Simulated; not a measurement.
# Co on the V site in VInO₄: how the atoms around it move

Co on the V site in VInO₄, a crystal with space group Cmcm: charge state −2, in a supercell of 24 atoms whose total spin moment was set to 2 μB. The atoms were relaxed with PBEsol.

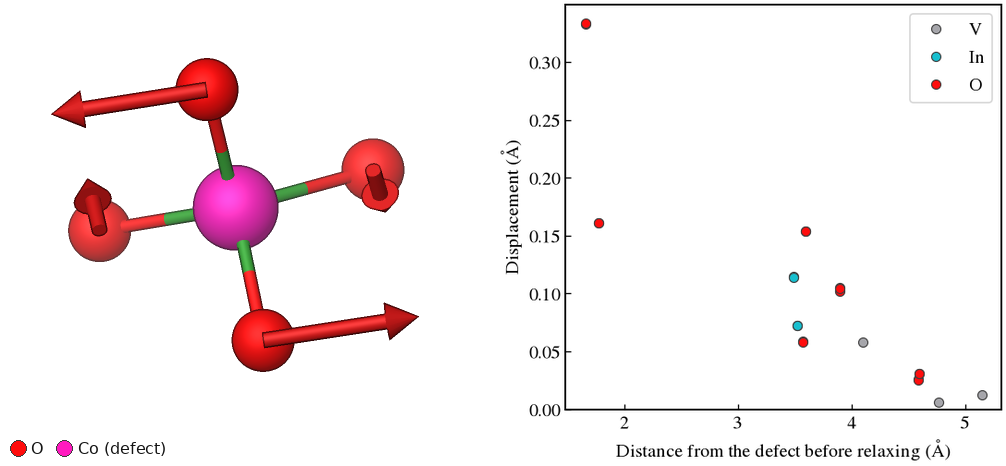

Left: the surroundings of the defect before relaxing, with arrows 5 times as long as the displacements. Right: how far each other atom moves.

The nearest neighbours of the Co atom are four O. Their distance from it grows from 1.72 to 1.78 Å on average. Most of their motion is sideways. The largest displacement of another atom is 0.33 Å; beyond 2.9 Å, half the shortest distance between a defect and its periodic image, no atom moves by more than 0.16 Å.

Measured cost: 15 s on 4 threads of Intel Xeon 6975P-C (Granite Rapids), shared host (relaxation of atoms, PBEsol, spin-polarised, V3In4CoO16, 24 atoms, charge -2, k-mesh 1×1×1, cutoff 420 eV).
